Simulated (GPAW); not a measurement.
# Angle-resolved view of monolayer T-ZrS2, strain +3 %

Wanted: the bands by layer, the work function or ionisation potential, and valence spectra of monolayer T-ZrS2, strain +3 %.

Calculated with GPAW 26.7.0; DFT, PBEsol, PAW datasets of GPAW, plane waves, scalar-relativistic.

## (1) The starting structure

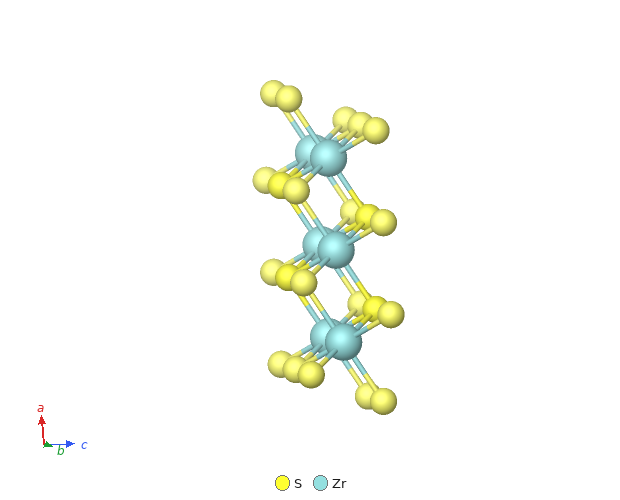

Start, viewed from the side, with the c axis across the page; sulfur yellow, zirconium light teal. 2×1×1 cells are drawn. Some periodic images of atoms are drawn too.

The cell holds 3 atoms: 2 S and 1 Zr. Its edges and angles: a = 3.739 Å, b = 3.739 Å, c = 17.916 Å, α = 90.0°, β = 90.0°, γ = 120.0°. It derives from ZrS2. How the cell was made: sheets cut from a layered crystal; 1 sheet; biaxial strain (%): 3. Regions: L1, 1 atom (1 S); L2, 1 atom (1 Zr); L3, 1 atom (1 S). Vacuum lies along c.

As a file:

```xyz
3
Lattice="3.7389 0.0000 0.0000 -1.8694 3.2380 0.0000 0.0000 0.0000 17.9156" Properties=species:S:1:pos:R:3
S     0.0000    2.1587   10.4156
Zr    0.0000    0.0000    8.9578
S     1.8694    1.0793    7.5000
```

## (2) Relaxation

Levels and vacuum steps follow bond lengths, so the atoms are relaxed first.

Contents of run.py:

```python
import json
import numpy as np
from ase import Atoms
from ase.parallel import paropen
from gpaw import GPAW, PW, FermiDirac, Mixer, MixerDif, setup_paths
from ase.constraints import FixAtoms
from ase.optimize import BFGS

setup_paths.insert(0, '.')
atoms = Atoms(['S', 'Zr', 'S'],
              cell=[[3.738899, 0.0, 0.0], [-1.86945, 3.237982, 0.0], [0.0, 0.0, 17.91564]],
              scaled_positions=[[0.333333, 0.666667, 0.581371], [0.0, 0.0, 0.5], [0.666667, 0.333333, 0.418629]],
              pbc=(True, True, True))
params = dict(mode=PW(420),
              xc='PBEsol',
              kpts={'size': (6, 6, 1), 'gamma': True},
              occupations=FermiDirac(0.02),
              nbands=-8,
              maxiter=200,
              txt='gs.txt',
              mixer=Mixer(0.05, 8, 80))
atoms.calc = calc = GPAW(**params)
opt = BFGS(atoms, trajectory='relax.traj', logfile='relax.log')
done = opt.run(fmax=0.03, steps=45)
atoms.get_potential_energy()
ef = calc.get_fermi_level()
nk, ns = len(calc.get_ibz_k_points()), calc.get_number_of_spins()
out = dict(free=atoms.get_potential_energy(force_consistent=True), ef=ef, nel=calc.get_number_of_electrons(), cell=atoms.cell[:], frac=atoms.get_scaled_positions(wrap=False),
           eig=[[calc.get_eigenvalues(k, s) for k in range(nk)] for s in range(ns)], forces=atoms.get_forces(apply_constraint=False), done=bool(done))
out['v'] = calc.get_electrostatic_potential().mean(axis=(0, 1))
with paropen('out.json', 'w') as f:
    json.dump(out, f, default=lambda a: a.tolist())
```

The run is started by

```bash
$ gpaw-setup -f PBEsol S > setup.log
$ gpaw-setup -f PBEsol Zr > setup.log
$ OMP_NUM_THREADS=1 mpirun -n 2 gpaw python run.py > run.log
```

Numbers of over 12 decimals in the logs are rounded to 6 here.

Log:

```text
__  _  _
 | _ |_)|_||  |
 |__||  | ||/\| - 26.7.0

units:  Angstrom and eV
cores:  2
OpenMP: True

Versions:

Paths:
        _gpaw.cpython-312-x86_64-linux-gnu.so

Git-hashes:

OMP_NUM_THREADS: 1

Environment variables:
  GPAW_CPUPY:          False
  GPAW_DEBUG:          False
  GPAW_MPI_BACKEND:    cgpaw
  GPAW_MPI_OPTIONS:    None
  GPAW_NO_C_EXTENSION: False
  GPAW_NO_GPU_MPI:     False
  GPAW_TRACE:          False
  GPAW_USE_GPUS:       False

Input parameters:
  mode=PW(ecut=420.0),
  kpts=MonkhorstPack(size=(6, 6, 1), gamma=True),
  maxiter=200,
  mixer=Pulay(name='pulay', nmaxold=8, beta=0.05, weight=80, sigma=0.015, g_ss=None),
  nbands=-8,
  occupations=Occupations(name='fermi-dirac', width=0.02, fixmagmom=False),
  xc=XC(name='PBEsol')

Diagonalizing LCAO Hamiltonian
Converting LCAO to pw mode

        S

       Zr
            S

Atoms  # Å, Bohr magnetons
|   | symbol |         x |        y |         z |    initial magnetic moments |
|---|--------|-----------|----------|-----------|-----------------------------|
| 0 |      S | -0.000002 | 2.158656 | 10.415634 | ( 0.0000,  0.0000,  0.0000) |
| 1 |     Zr |  0.000000 | 0.000000 |  8.957820 | ( 0.0000,  0.0000,  0.0000) |
| 2 |      S |  1.869451 | 1.079326 |  7.500006 | ( 0.0000,  0.0000,  0.0000) |

Unit cell  # Å
| periodic |         x |        y |         z |   lengths |     angles |
|----------|-----------|----------|-----------|-----------|------------|
|      yes |  3.738899 | 0.000000 |  0.000000 |  3.738899 |  90.000000 |
|      yes | -1.869450 | 3.237982 |  0.000000 |  3.738900 |  90.000000 |
|      yes |  0.000000 | 0.000000 | 17.915640 | 17.915640 | 120.000003 |

Number of symmetries: 2
Symmetry operations  # r_c * U_cc + t_c -> r_c
|   | kind |            matrix            |
|---|------|------------------------------|
| 0 |  E   |  1, 0, 0,  0, 1, 0,  0, 0, 1 |
| 1 |  i   | -1, 0, 0,  0,-1, 0,  0, 0,-1 |

BZ-sampling:
  Number of BZ points: 36
  Number of IBZ points: 20

  Monkhorst-Pack size: [6, 6, 1]
  Monkhorst-Pack shift: [0.083333, 0.083333, 0.0]

K-points  # in reciprocal-cell coordinates
|     |                                coordinates |     weight |
|-----|--------------------------------------------|------------|
|   0 | (  0.00000000,   0.00000000,   0.00000000) | 0.02777778 |
|   1 | (  0.00000000,   0.16666667,   0.00000000) | 0.05555556 |
|   2 | (  0.00000000,   0.33333333,   0.00000000) | 0.05555556 |
|   3 | (  0.00000000,   0.50000000,   0.00000000) | 0.02777778 |
|   4 | (  0.16666667,  -0.33333333,   0.00000000) | 0.05555556 |
|   5 | (  0.16666667,  -0.16666667,   0.00000000) | 0.05555556 |
|   6 | (  0.16666667,   0.00000000,   0.00000000) | 0.05555556 |
|   7 | (  0.16666667,   0.16666667,   0.00000000) | 0.05555556 |
|   8 | (  0.16666667,   0.33333333,   0.00000000) | 0.05555556 |
|   9 | (  0.16666667,   0.50000000,   0.00000000) | 0.05555556 |
| ... |                                            |            |
|  19 | (  0.50000000,   0.50000000,   0.00000000) | 0.02777778 |

Plane wave coefficients: 4259
Cutoff: 420.0 eV

Spin-components: 1 (collinear spins)
Bands:           20
Projectors:      16
Spin-degeneracy: 2
Datatype:        complex128

  Storage: CPU
  Wave functions: 27_257_600 bytes (13_628_800 per core)
  Projectors: 31_346_240 bytes (15_673_120 per core)

Parallelization:
  kpt:    2
  domain: 1
  band:   1

Density:
  Valence electrons: 24.0
  Components: 1
  Grid points: [18 18 90]
  Charge: 0.0  # |e|

Potential:
  Grid points: [18 18 90]

species:
  S:
    name:    Sulfur
    Z:       16.0
    valence: 6
    core:    10
    charge:  0.0  # [|e|]
    compensation charges:
      type: gauss
      rc: 0.24  # [Å]
      lmax: 2
    cutoffs:
      filter: 1.77  # [Å]
      core: 1.66  # [Å]
    projectors
    | kind |    occ | energy [eV] | rcut [Å] |
    |------|--------|-------------|----------|
    |   3s |  2.000 |     -17.192 |    0.974 |
    |   3p |  4.000 |      -6.978 |    0.979 |
    |    s |        |      10.020 |    0.974 |
    |    p |        |      20.234 |    0.979 |
    |    d |        |       0.000 |    0.900 |

    Using partial waves for S as LCAO basis

  Zr:
    name:    Zirconium
    Z:       40.0
    valence: 12
    core:    28
    charge:  0.0  # [|e|]
    compensation charges:
      type: gauss
      rc: 0.40  # [Å]
      lmax: 2
    cutoffs:
      filter: 2.39  # [Å]
      core: 1.59  # [Å]
    projectors
    | kind |    occ | energy [eV] | rcut [Å] |
    |------|--------|-------------|----------|
    |   4s |  2.000 |     -54.429 |    1.323 |
    |   5s |  2.000 |      -4.463 |    1.323 |
    |   4p |  6.000 |     -32.434 |    1.334 |
    |   5p |  0.000 |      -1.454 |    1.334 |
    |   4d |  2.000 |      -3.613 |    1.244 |
    |    d |        |      23.598 |    1.244 |

    Using partial waves for Zr as LCAO basis

Reference energy: -119518.249540  # eV

eigensolver:
  PPCG
  Converge bands: occupied
  niter=2

density mixing:
  Pulay-Mixer
  Linear mixing parameters: 0.05
  Old densities: 8
  Fourier metric: weight=80, sigma=0.015

occupation numbers:
  Fermi-Dirac:
    width: 0.0200  # eV

poisson solver:
  ecut: 3360.0  # eV

xc functional:
  name: PBEsol with 2 nearest neighbor stencil

Initialization done in: 2.663 s

convergence criteria:
- Maximum [total energy] change in last 3 cyles: 0.0005 eV / valence electron
- Maximum integral of absolute [dens]ity change: 0.0001 electrons / valence electron
- Maximum integral of absolute [eigenst]ate change: 4e-08 eV^2 / valence electron
maximum number of iterations: 200

SCF iterations
|iter     |     time |      energy | eigst |  dens |
|---------|----------|-------------|-------|-------|
|iter:   1|          |  -21.994859 | +0.31 |       |
|iter:   2|          |  -21.825893 | -1.35 | -1.03 |
|iter:   3|          |  -21.281272 | -1.26 | -1.08 |
|iter:   4|          |  -21.240035 | -2.31 | -1.36 |
|iter:   5|          |  -21.211728 | -2.08 | -1.45 |
|iter:   6|          |  -21.235620 | -2.33 | -1.71 |
|iter:   7|          |  -21.209797 | -2.54 | -1.88 |
|iter:   8|          |  -21.209967 | -4.04 | -2.73 |
|iter:   9|          |  -21.209652c| -3.99 | -2.80 |
|iter:  10|          |  -21.209635c| -5.27 | -3.23 |
|iter:  11|          |  -21.209630c| -5.69 | -3.48 |
|iter:  12|          |  -21.209629c| -6.41 | -3.96 |
|iter:  13|          |  -21.209629c| -7.50c| -4.47c|

Converged in 13 steps
SCF loop duration: 15.907 s (1.224 s/step)
Energy contributions relative to reference atoms: (reference = -119518.249540)

Energy contributions:
  Kinetic:           9.375978
  Coulomb:         -14.482392
  Zero:              0.280711
  External:          0.000000
  Xc:              -16.383926
  Entropy:          -0.000000
  Spinorbit:         0.000000
  ----------------------------
  Free energy:     -21.209629
  Extrapolated:    -21.209629

dipole moment: (-6.835538, -11.839504, 0.000005)  # |e|*Ang

Fermi level: -2.441
Eigenvalues  # (at kpt = [0.000, 0.000, 0.000])
| band index |      eig [eV] | occ [0-2] |
|------------|---------------|-----------|
|          0 |       -51.862 |     2.000 |
|        ... |               |           |
|          4 |       -15.122 |     2.000 |
|          5 |       -14.039 |     2.000 |
|          6 |        -6.464 |     2.000 |
|          7 |        -5.451 |     2.000 |
|          8 |        -5.451 |     2.000 |
|          9 |        -3.646 |     2.000 |
|         10 |        -2.948 |     2.000 |
|         11 |        -2.948 |     2.000 |
|         12 |        -1.327 |     0.000 |
|         13 |        -1.327 |     0.000 |
|         14 |        -0.413 |     0.000 |
|         15 |         2.133 |     0.000 |
|         16 |         2.133 |     0.000 |
|         17 |         2.519 |     0.000 |
|         18 |         3.064 |     0.000 |
|         19 |         3.703 |     0.000 |

Gap: 1.176 eV
Transition (v -> c):
  (s=0, k=0, n=11, [0.00, 0.00, 0.00]) -> (s=0, k=19, n=12, [0.50, 0.50, 0.00])
Direct/indirect transitions are different
Direct gap: 1.621 eV
Transition at: (s=0, k=0, n=11, [0.00, 0.00, 0.00])

Forces  # eV/Ang
|        x |        y |        z |
|----------|----------|----------|
|  0.00001 |  0.00001 | -0.64681 |  # S    0
|  0.00000 |  0.00000 |  0.00000 |  # Zr   1
| -0.00001 | -0.00001 |  0.64681 |  # S    2

Force computation time: 0.114  # s

        S

       Zr
            S

Atoms  # Å, Bohr magnetons
|   | symbol |         x |        y |         z |    initial magnetic moments |
|---|--------|-----------|----------|-----------|-----------------------------|
| 0 |      S | -0.000002 | 2.158656 | 10.406393 | ( 0.0000,  0.0000,  0.0000) |
| 1 |     Zr |  0.000000 | 0.000000 |  8.957820 | ( 0.0000,  0.0000,  0.0000) |
| 2 |      S |  1.869451 | 1.079326 |  7.509247 | ( 0.0000,  0.0000,  0.0000) |

Unit cell  # Å
| periodic |         x |        y |         z |   lengths |     angles |
|----------|-----------|----------|-----------|-----------|------------|
|      yes |  3.738899 | 0.000000 |  0.000000 |  3.738899 |  90.000000 |
|      yes | -1.869450 | 3.237982 |  0.000000 |  3.738900 |  90.000000 |
|      yes |  0.000000 | 0.000000 | 17.915640 | 17.915640 | 120.000003 |

Initialization done in: 0.328 s

convergence criteria:
- Maximum [total energy] change in last 3 cyles: 0.0005 eV / valence electron
- Maximum integral of absolute [dens]ity change: 0.0001 electrons / valence electron
- Maximum integral of absolute [eigenst]ate change: 4e-08 eV^2 / valence electron
maximum number of iterations: 200

SCF iterations
|iter     |     time |      energy | eigst |  dens |
|---------|----------|-------------|-------|-------|
|iter:   1|          |  -21.225187 | -3.01 |       |
|iter:   2|          |  -21.224218 | -4.66 | -2.49 |
|iter:   3|          |  -21.221699c| -3.27 | -2.57 |
|iter:   4|          |  -21.221392c| -4.90 | -2.90 |
|iter:   5|          |  -21.220937c| -4.54 | -3.16 |
|iter:   6|          |  -21.220825c| -4.74 | -3.13 |
|iter:   7|          |  -21.220809c| -5.92 | -3.44 |
|iter:   8|          |  -21.220806c| -6.11 | -3.64 |
|iter:   9|          |  -21.220805c| -7.22 | -4.31c|
|iter:  10|          |  -21.220805c| -7.90c| -4.39c|

Converged in 10 steps
SCF loop duration: 12.785 s (1.278 s/step)
Energy contributions relative to reference atoms: (reference = -119518.249540)

Energy contributions:
  Kinetic:          10.081978
  Coulomb:         -15.046138
  Zero:              0.277448
  External:          0.000000
  Xc:              -16.534094
  Entropy:          -0.000000
  Spinorbit:         0.000000
  ----------------------------
  Free energy:     -21.220805
  Extrapolated:    -21.220805

dipole moment: (-6.835359, -11.839195, -0.000026)  # |e|*Ang

Fermi level: -2.301
Eigenvalues  # (at kpt = [0.000, 0.000, 0.000])
| band index |      eig [eV] | occ [0-2] |
|------------|---------------|-----------|
|          0 |       -51.847 |     2.000 |
|        ... |               |           |
|          4 |       -15.140 |     2.000 |
|          5 |       -14.036 |     2.000 |
|          6 |        -6.469 |     2.000 |
|          7 |        -5.487 |     2.000 |
|          8 |        -5.487 |     2.000 |
|          9 |        -3.639 |     2.000 |
|         10 |        -2.954 |     2.000 |
|         11 |        -2.954 |     2.000 |
|         12 |        -1.330 |     0.000 |
|         13 |        -1.330 |     0.000 |
|         14 |        -0.383 |     0.000 |
|         15 |         2.177 |     0.000 |
|         16 |         2.177 |     0.000 |
|         17 |         2.535 |     0.000 |
|         18 |         3.064 |     0.000 |
|         19 |         3.396 |     0.000 |

Gap: 1.203 eV
Transition (v -> c):
  (s=0, k=0, n=11, [0.00, 0.00, 0.00]) -> (s=0, k=19, n=12, [0.50, 0.50, 0.00])
Direct/indirect transitions are different
Direct gap: 1.624 eV
Transition at: (s=0, k=0, n=11, [0.00, 0.00, 0.00])

Forces  # eV/Ang
|        x |        y |        z |
|----------|----------|----------|
|  0.00001 |  0.00001 | -0.55460 |  # S    0
|  0.00000 |  0.00000 |  0.00000 |  # Zr   1
| -0.00001 | -0.00001 |  0.55460 |  # S    2

Force computation time: 0.095  # s

        S

       Zr
            S

Atoms  # Å, Bohr magnetons
|   | symbol |         x |        y |         z |    initial magnetic moments |
|---|--------|-----------|----------|-----------|-----------------------------|
| 0 |      S | -0.000001 | 2.158657 | 10.350823 | ( 0.0000,  0.0000,  0.0000) |
| 1 |     Zr |  0.000000 | 0.000000 |  8.957820 | ( 0.0000,  0.0000,  0.0000) |
| 2 |      S |  1.869450 | 1.079325 |  7.564817 | ( 0.0000,  0.0000,  0.0000) |

Unit cell  # Å
| periodic |         x |        y |         z |   lengths |     angles |
|----------|-----------|----------|-----------|-----------|------------|
|      yes |  3.738899 | 0.000000 |  0.000000 |  3.738899 |  90.000000 |
|      yes | -1.869450 | 3.237982 |  0.000000 |  3.738900 |  90.000000 |
|      yes |  0.000000 | 0.000000 | 17.915640 | 17.915640 | 120.000003 |

Initialization done in: 0.265 s

convergence criteria:
- Maximum [total energy] change in last 3 cyles: 0.0005 eV / valence electron
- Maximum integral of absolute [dens]ity change: 0.0001 electrons / valence electron
- Maximum integral of absolute [eigenst]ate change: 4e-08 eV^2 / valence electron
maximum number of iterations: 200

SCF iterations
|iter     |     time |      energy | eigst |  dens |
|---------|----------|-------------|-------|-------|
|iter:   1|          |  -21.404145 | -1.47 |       |
|iter:   2|          |  -21.370585 | -3.01 | -1.72 |
|iter:   3|          |  -21.279841 | -1.66 | -1.80 |
|iter:   4|          |  -21.272705 | -3.48 | -2.15 |
|iter:   5|          |  -21.256560 | -3.06 | -2.35 |
|iter:   6|          |  -21.252171 | -3.47 | -2.39 |
|iter:   7|          |  -21.252198c| -4.51 | -2.89 |
|iter:   8|          |  -21.252055c| -4.93 | -2.87 |
|iter:   9|          |  -21.252046c| -5.33 | -3.38 |
|iter:  10|          |  -21.252045c| -6.46 | -3.68 |
|iter:  11|          |  -21.252044c| -6.68 | -4.18c|
|iter:  12|          |  -21.252044c| -7.68c| -4.43c|

Converged in 12 steps
SCF loop duration: 14.136 s (1.178 s/step)
Energy contributions relative to reference atoms: (reference = -119518.249540)

Energy contributions:
  Kinetic:          14.481253
  Coulomb:         -18.552926
  Zero:              0.267605
  External:          0.000000
  Xc:              -17.447976
  Entropy:          -0.000000
  Spinorbit:         0.000000
  ----------------------------
  Free energy:     -21.252044
  Extrapolated:    -21.252044

dipole moment: (-6.834067, -11.836956, -0.000220)  # |e|*Ang

Fermi level: -2.048
Eigenvalues  # (at kpt = [0.000, 0.000, 0.000])
| band index |      eig [eV] | occ [0-2] |
|------------|---------------|-----------|
|          0 |       -51.749 |     2.000 |
|        ... |               |           |
|          4 |       -15.255 |     2.000 |
|          5 |       -14.011 |     2.000 |
|          6 |        -6.501 |     2.000 |
|          7 |        -5.708 |     2.000 |
|          8 |        -5.708 |     2.000 |
|          9 |        -3.602 |     2.000 |
|         10 |        -2.985 |     2.000 |
|         11 |        -2.985 |     2.000 |
|         12 |        -1.345 |     0.000 |
|         13 |        -1.345 |     0.000 |
|         14 |        -0.193 |     0.000 |
|         15 |         2.451 |     0.000 |
|         16 |         2.451 |     0.000 |
|         17 |         2.618 |     0.000 |
|         18 |         3.082 |     0.000 |
|         19 |         3.744 |     0.000 |

Gap: 1.367 eV
Transition (v -> c):
  (s=0, k=0, n=11, [0.00, 0.00, 0.00]) -> (s=0, k=19, n=12, [0.50, 0.50, 0.00])
Direct/indirect transitions are different
Direct gap: 1.640 eV
Transition at: (s=0, k=0, n=11, [0.00, 0.00, 0.00])

Forces  # eV/Ang
|        x |        y |        z |
|----------|----------|----------|
|  0.00000 | -0.00000 |  0.00490 |  # S    0
|  0.00000 |  0.00000 |  0.00000 |  # Zr   1
| -0.00000 |  0.00000 | -0.00490 |  # S    2

Force computation time: 0.108  # s
```

Elapsed: 49 s, on 2 MPI ranks of Intel Xeon at 2.80GHz (Skylake/Cascade Lake), shared host; 95 s of CPU time.

The steps of the relaxation:

| step | energy less that of the first step (eV) | largest force (eV/Å) |
| --- | --- | --- |
| 1 | 0.0000 | 0.6468 |
| 2 | -0.0112 | 0.5546 |
| 3 | -0.0424 | 0.0049 |

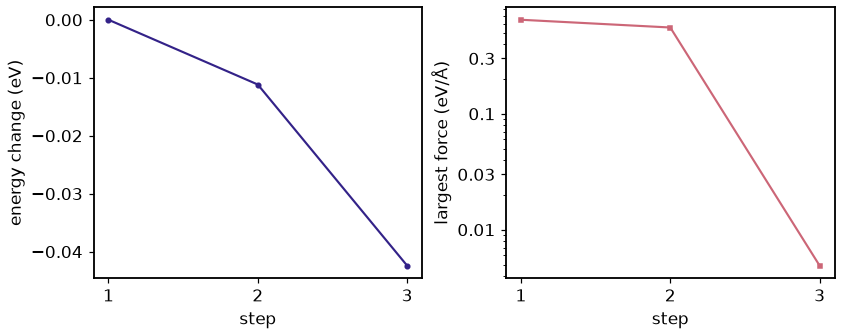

Energy and largest force along the relaxation.

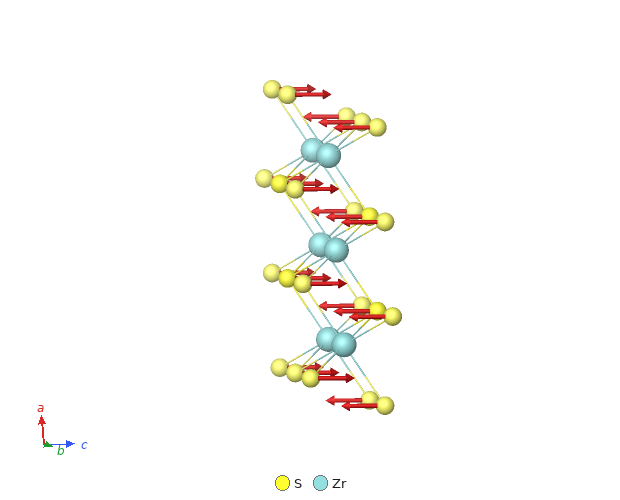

Displacements in the relaxation, exaggerated; the longest in the cell stands for 0.06 Å. 2×1×1 cells are drawn. Some periodic images of atoms are drawn too.

The atoms that moved most (Å):

```
atom     dx     dy      dz  length
  S3  0.000  0.000   0.065   0.065
  S1  0.000  0.000  -0.065   0.065
```

The relaxed structure:

```xyz
3
Lattice="3.7389 0.0000 0.0000 -1.8695 3.2380 0.0000 0.0000 0.0000 17.9156" Properties=species:S:1:pos:R:3
S     0.0000    2.1587   10.3508
Zr    0.0000    0.0000    8.9578
S     1.8695    1.0793    7.5648
```

This step gave:

```yaml
free_energy: -21.25 eV
fermi_energy: -2.048 eV
gap_on_the_k_mesh: 1.367 eV
ionisation_potential_upper_face: 6.563 eV
upper_vacuum_level_less_the_lowest_empty_level_kohn_sham_affinity: 5.195 eV
ionisation_potential_lower_face: 6.563 eV
```

The relaxation ends 14 meV an atom lower, with a reported largest force of 0.0049 eV/Å.

(Continued in part 2 of 2.)

[Logs are printed without paths, hosts, clocks, repeated set-up lines and the standing remarks that a program may print on its own settings, such as how far it seeks lower states.]

[Hosts, paths, dates, database ids (printed as entryN), source tags and the programs' standing remarks are cut or masked in the printed files.]

[Maps of the electrostatic potential energy from the unnamed code leave out the sawtooth potential of an applied field or a dipole correction, so their vacuum need not be flat; work functions include it.]
